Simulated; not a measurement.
# Geometry relaxation, with input and output: HF

System: HF.
Method: RKS PBE0-D4/def2-TZVP.

Figures and captions count atoms from 1; the log counts them from 0 in places.

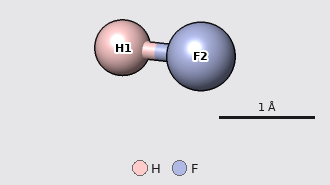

**Figure 1.** The starting structure (ball-and-stick view, seen at a tilt; atoms are numbered from 1 in the order of the input).

**Input**
```yaml
crystal:
  periodic: [false, false, false]
  atoms:
    - {symbol: H, position_ang: [1.008760, 2.098261, 0.180621]}
    - {symbol: F, position_ang: [0.847892, 2.395865, 1.047990]}
basis:
  gaussian: {orbitals: def2-TZVP}
hamiltonian: {xc: pbe0, dispersion: d4}
relax: {f_tol: 0.005, max_steps: 200}
```

Run as:
```bash
dft run in.yaml --threads 4 --pin off --events-out ev --progress --plain --max-ram 9574MiB
```

**Log**
```
Functional definition: PBE0
  name "PBE0"
  cite "Adamo & Barone, J. Chem. Phys. 110, 6158 (1999) doi:10.1063/1.478522"
  cite "Perdew, Burke & Ernzerhof, Phys. Rev. Lett. 77, 3865 (1996) doi:10.1103/PhysRevLett.77.3865"
  parent pbe
  parameter a = 0.25
  parameter kappa = 0.804
  parameter beta = 0.06672455060314922
  exchange = (1 - a)*pbe_x(kappa = kappa, mu = beta*pi^2/3) + a*exact_x
  correlation = pbe_c(beta = beta)
200 factors; their error is unknown
mean field evaluation 1: about -2730.4179 eV, gradient 3.1e1 eV
mean field evaluation 2: about -2729.1218 eV, gradient 4.6e1 eV
mean field evaluation 4: about -2731.7854 eV, gradient 1.3e-1 eV
mean field evaluation 8: about -2731.7981 eV, gradient 1.2e-2 eV
mean field -2731.79814866 eV, -100.3917302839 hartree, gradient 6.8e-6 eV, S^2 0.000000; 0 other end points of the search recorded, 0 dependent functions left out
the calculation of the forces begins
reference -2731.79815726 eV, -100.3917305999 hartree; 5, 5 occupied and 32, 32 virtual orbitals, 200 factors
relax step   1: F+E_penalty+E_count = -2731.79966554 eV  Δ(F+E_penalty+E_count) = +0.000e0 eV  max|allowed force component| = 5.955e-1 eV/Å  Δτ_max = 0.0000 Å  (21 SCF iters, accepted)
these checks for a lower state are left out or cut short: starts, cluster_reference, orbital_swaps, neighbouring_geometries, increment
200 factors; their error is unknown
mean field evaluation 16: about -2731.7889 eV, gradient 8.4e-4 eV
mean field -2731.80154484 eV, -100.3918550913 hartree, gradient 2.5e-5 eV, S^2 0.000000; 0 other end points of the search recorded, 0 dependent functions left out
the calculation of the forces begins
reference -2731.80155331 eV, -100.3918554026 hartree; 5, 5 occupied and 32, 32 virtual orbitals, 200 factors
relax step   2: F+E_penalty+E_count = -2731.80305888 eV  Δ(F+E_penalty+E_count) = -3.393e-3 eV  max|allowed force component| = 1.269e-1 eV/Å  Δτ_max = 0.0043 Å  (25 SCF iters, accepted)
these checks for a lower state are left out or cut short: starts, cluster_reference, orbital_swaps, neighbouring_geometries, increment
200 factors; their error is unknown
mean field -2731.80169986 eV, -100.3918607882 hartree, gradient 2.5e-5 eV, S^2 0.000000; 0 other end points of the search recorded, 0 dependent functions left out
the calculation of the forces begins
reference -2731.80170830 eV, -100.3918610982 hartree; 5, 5 occupied and 32, 32 virtual orbitals, 200 factors
relax step   3: F+E_penalty+E_count = -2731.80321313 eV  Δ(F+E_penalty+E_count) = -1.543e-4 eV  max|allowed force component| = 3.661e-3 eV/Å  Δτ_max = 0.0012 Å  (25 SCF iters, accepted)
200 factors; their error is unknown
mean field evaluation 32: about -2731.7890 eV, gradient 2.0e-5 eV
```

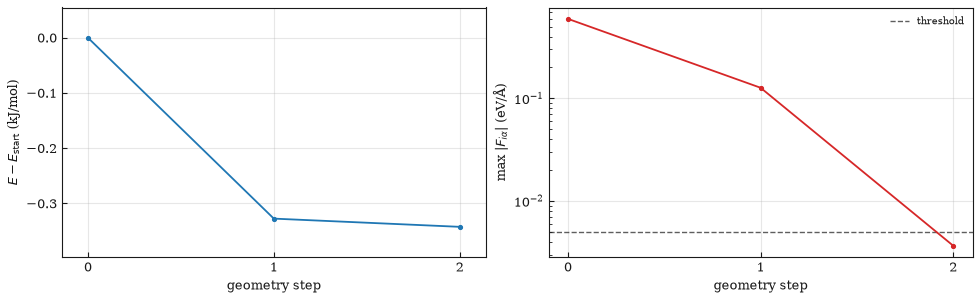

**Figure 2.** Progress of the relaxation, step by step (the first geometry is step 0 here and step 1 in the log). After 2 geometry steps the energy has fallen by 0.34 kJ/mol. Largest force component: 0.6 eV/Å at the start, 0.0037 eV/Å at the end. The largest moves after the best rigid fit, 0.006 Å, are those of H1 and F2. By element the largest moves are F 0.006 Å, H 0.006 Å. Among the contacts that change: H1–F2 0.931 → 0.920 Å. (Atoms are counted from 1 in the order of the input.)

```
mean field -2731.80169986 eV, -100.3918607882 hartree, gradient 2.5e-5 eV, S^2 0.000000; 1 other end points of the search recorded, 0 dependent functions left out
the calculation of the forces begins
reference -2731.80170830 eV, -100.3918610982 hartree; 5, 5 occupied and 32, 32 virtual orbitals, 200 factors
Total energy: -2731.80322157 eV, -100.3919167100 hartree
Atom 0 at     1.007808     2.100022     0.185754 Å, force     0.000679    -0.001256    -0.003661 eV/Å
Atom 1 at     0.848844     2.394104     1.042857 Å, force    -0.000679     0.001256     0.003661 eV/Å
Dipole moment:     0.069254    -0.128120    -0.373406 e Å
```

**Trajectory as extended XYZ (Å, eV, eV/Å), 3 frames, from step=1 to step=3**
```
2
Properties=species:S:1:pos:R:3:forces:R:3 step=1 energy=-2731.79967
H     1.0088    2.0983    0.1806   -0.1105   0.2043   0.5955
F     0.8479    2.3959    1.0480    0.1105  -0.2043  -0.5955
2
Properties=species:S:1:pos:R:3:forces:R:3 step=2 energy=-2731.80306
H     1.0080    2.0997    0.1847   -0.0235   0.0435   0.1269
F     0.8486    2.3945    1.0439    0.0235  -0.0435  -0.1269
2
Properties=species:S:1:pos:R:3:forces:R:3 step=3 energy=-2731.80321
H     1.0078    2.1000    0.1858    0.0007  -0.0013  -0.0037
F     0.8488    2.3941    1.0429   -0.0007   0.0013   0.0037
```

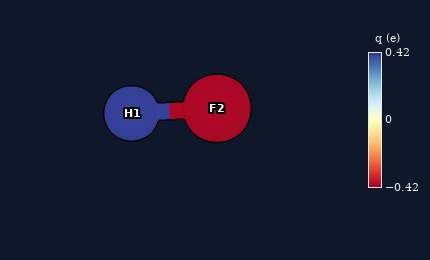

**Figure 3.** Mulliken charges, as the colour of each atom (ball-and-stick view, seen at a tilt; atoms are numbered from 1 in the order of the input). By element: H +0.40 and F −0.40 e.

**Key numbers**

- outcome: converged
- total energy: −2731.8032 eV
- mean-field energy: −2731.8017 eV
- dispersion energy: −0.0015 eV
- SCF solution under orbital rotations: stable
- largest force (length of the vector) at the end: 0.004 eV/Å
- dipole moment: 1.93 D
- hardware: 4 threads of AMD EPYC, 180 GiB of memory available, shared host
- wall time: 1.1 s (CPU time 2.4 s)
- peak memory: 0.48 GiB
